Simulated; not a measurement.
# GdSi₂: which moments are parallel?

GdSi₂ (space group C2/c, No. 15). Collinear spins, PBEsol+U. Red arrows stand for moments up, blue ones for moments down; the arrows' direction in space is only a way to draw them. Other atoms are drawn small. Thin lines mark a cell that repeats in the calculation.

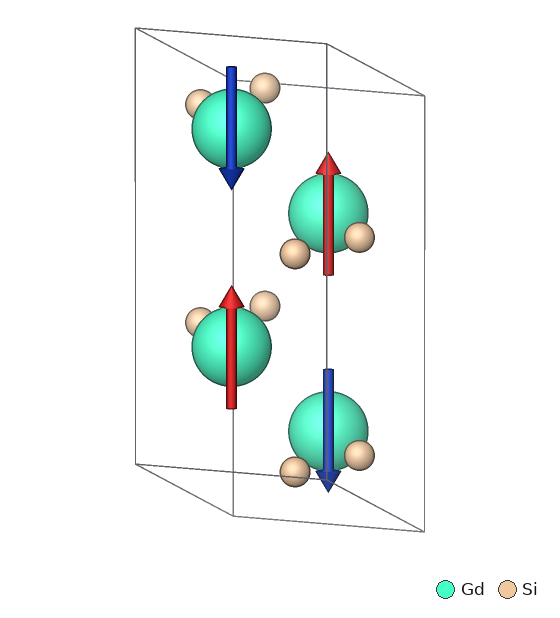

The Gd atoms carry 7.09 μB each, as the program attributes them to the atoms. Counted once each, as many moments point up as down, so the order is antiferromagnetic. Seen from any one Gd atom, of the 4 Gd at 4.05 Å, 2 are parallel and 2 antiparallel; of the 4 Gd at 4.09 Å, 1 is parallel and 3 antiparallel; of the 6 Gd at 5.72 Å, 1 is parallel and 5 antiparallel. One run doesn't tell whether another order has a lower energy.

Run time: 3.5 min on 4 threads of Arm Neoverse V2, shared host (SCF, PBEsol+U, spin-polarised, GdSi2, 12 atoms, k-mesh 12×6×6, cutoff 420 eV).
